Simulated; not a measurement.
IrRu. A set of calculations on one system.

Space group P-6m2; the calculation finds a residual pressure of about −6 GPa at this fixed cell. The cell comes from a database of computed structures, not from a measurement.

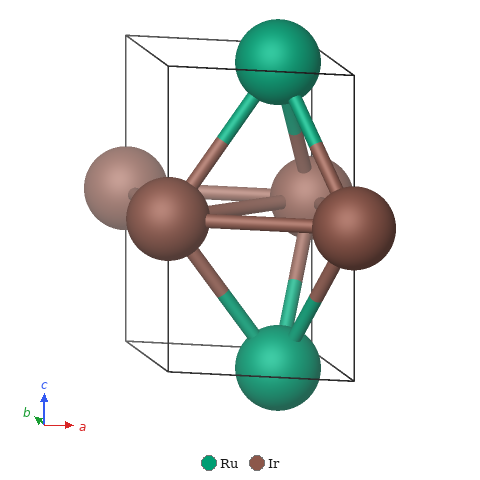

The conventional cell.

```
Ru Ir
1.0
     2.72491    0.00000    0.00000
    -1.36246    2.35984    0.00000
     0.00000    0.00000    4.33070
Ru Ir
1 1
Cartesian
  1.3625 0.7866 0.0000
  0.0000 0.0000 2.1653
```

All numbers below come from an electronic-structure code, DFT PBEsol, scalar-relativistic, plane waves, PAW.

Core electrons are frozen (PAW), so the maps are meaningful between the atoms, not at the nuclei.

## 1. Bonding charge

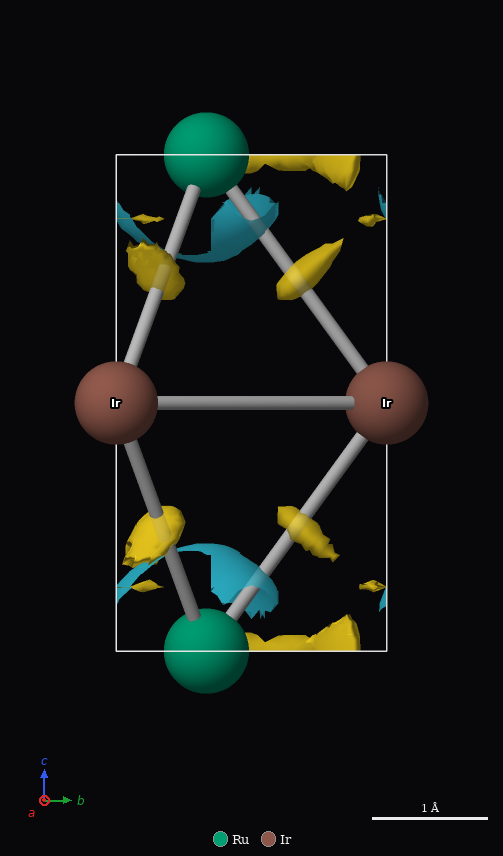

Bonding charge density, ρ(crystal) − Σ ρ(neutral atoms): yellow surfaces at +0.06 and cyan ones at −0.06 e/Å³, in the conventional cell seen along the a axis (the regions close to the nuclei are left out). Cores are masked to 0.9 Å (Ru) and 0.9 Å (Ir).

Q: Read the map: where is density gained and where lost?

A: Ir–Ru (2.68 Å): Δρ is +0.07 e/Å³ at the midpoint.
- Ru–Ru (2.72 Å): Δρ is +0.07 e/Å³ at the midpoint.
- Ir–Ir (2.72 Å): Δρ is +0.04 e/Å³ at the midpoint.
- Over the whole cell, outside the masked cores, the largest gain, 0.07 e/Å³, lies 1.3 Å from an iridium nucleus and 1.4 Å from a ruthenium one, and the largest loss lies at the edge of the masked core of Ru.
- In all about 0.28 e an atom is rearranged against the free atoms.
- Bader charges: Ru +0.18 and Ir −0.18 e. Among metals such charges hang on how the charge between the atoms is shared out.

## 2. States by energy

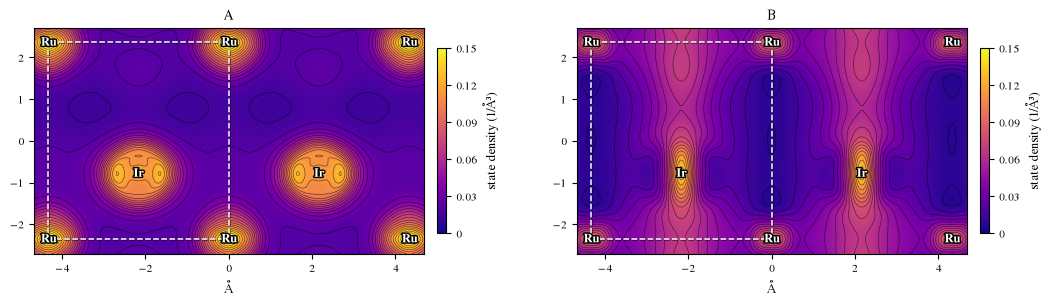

IrRu: densities of the states in two energy windows, on the (110) plane of the conventional cell.

Q: The windows, about the Fermi level, are −10.1 to −6.7 eV and −6.7 to −3.4 eV. Which panel shows which?

A: Panel A: −6.7 to −3.4 eV, the middle third of the occupied valence band, mainly Ir 5d (55 %) and Ru 4d (35 %).
Panel B: −10.1 to −6.7 eV, the lower third of the occupied valence band, mainly Ir 5d (35 %), Ir 6s (30 %) and Ru 4d (20 %).
The characters are Löwdin shares on a minimal set of atomic orbitals.

## 3. Change of volume

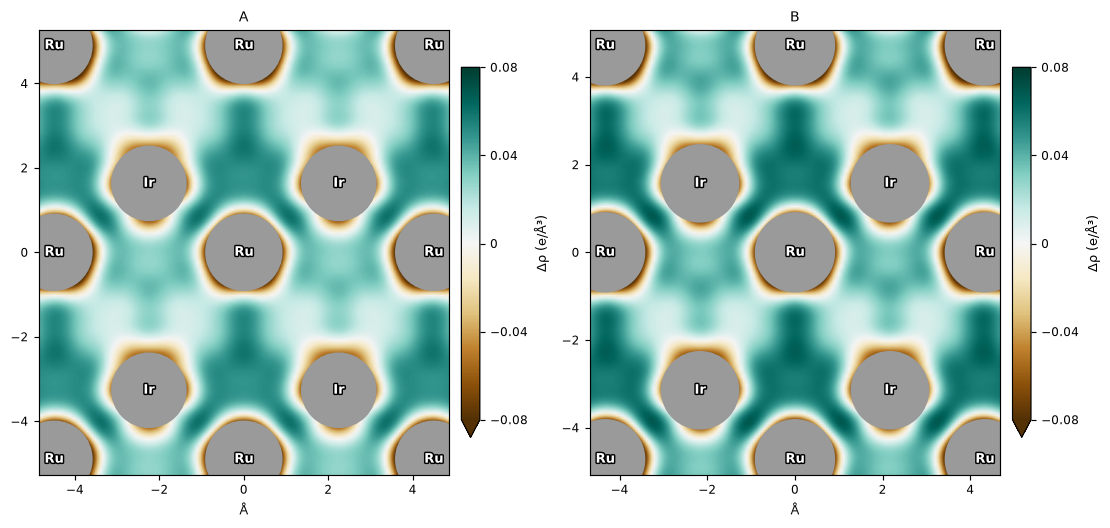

IrRu: deformation density on the (110) plane of the conventional cell at two volumes, with the same fractional coordinates and one colour scale. Grey discs cover the cores.

Q: Which panel is the larger cell, by how much, and what changes?

A: A is the larger cell: A has 112 % of the volume of B.
- From B to A, Ir–Ru goes from 2.68 to 2.78 Å, and Δρ at its midpoint from +0.07 to +0.06 e/Å³.
- The pressure is −6 GPa in B and −35 GPa in A.
- The rearranged charge is 0.28 e an atom in B and 0.28 e in A.

## 4. Putting it together

The two pressures give a mean stiffness −ΔP/Δln V of about 253 GPa over this range, with the atoms held at their fractional positions.

Run times: 17 s (base cell), 7.5 s (state densities) and 16 s (scaled cell), on 1 thread of Arm Neoverse V2, with other jobs on the host.
